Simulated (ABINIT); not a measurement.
# Electron bands of GaAs

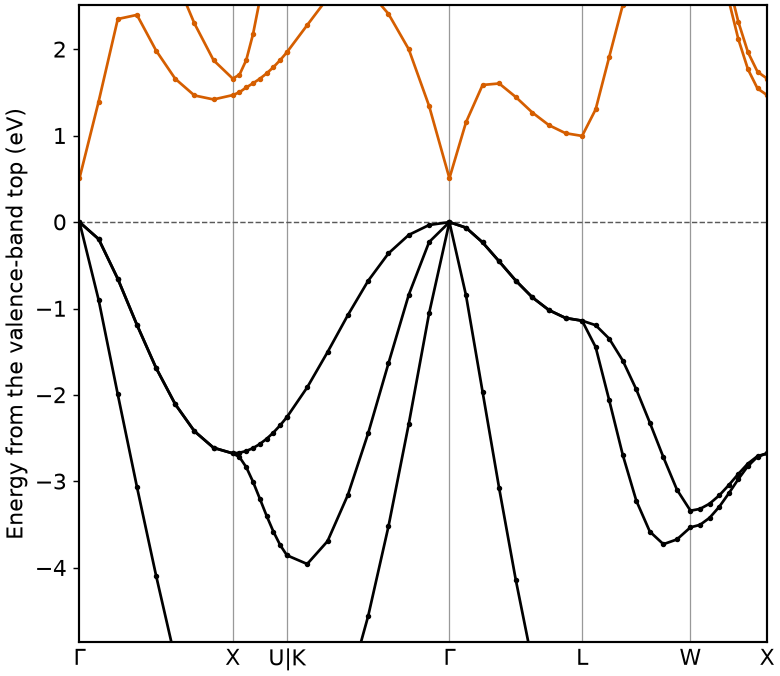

GaAs (space group F4̄3m, No. 216); a = 5.654 Å. The bands below were computed with PBE in ABINIT (a plane-wave cutoff of 1225 eV). Dots are the computed points. Zero is the top of the valence band.

Both band edges lie at Γ on this path. The gap is 0.51 eV and direct on this path, to within 0.01 eV. PBE as a rule gives too small a gap, so the measured one is probably larger. The run leaves out spin–orbit coupling, which splits some of these bands by up to a few tenths of an eV.

Wall times in the study that this comes from, which may hold more runs than are used here (ABINIT, PBE, GaAs, 2 atoms, cutoff 45 Ha), all on 4 MPI ranks of Arm Neoverse V1, shared host:

| run | k-mesh | wall time |
| --- | --- | --- |
| SCF | 6×6×6 | 25 s |
| bands | – | 27 s |

Each time is that of one step. Some steps read the files of earlier runs, which need not all be listed here.
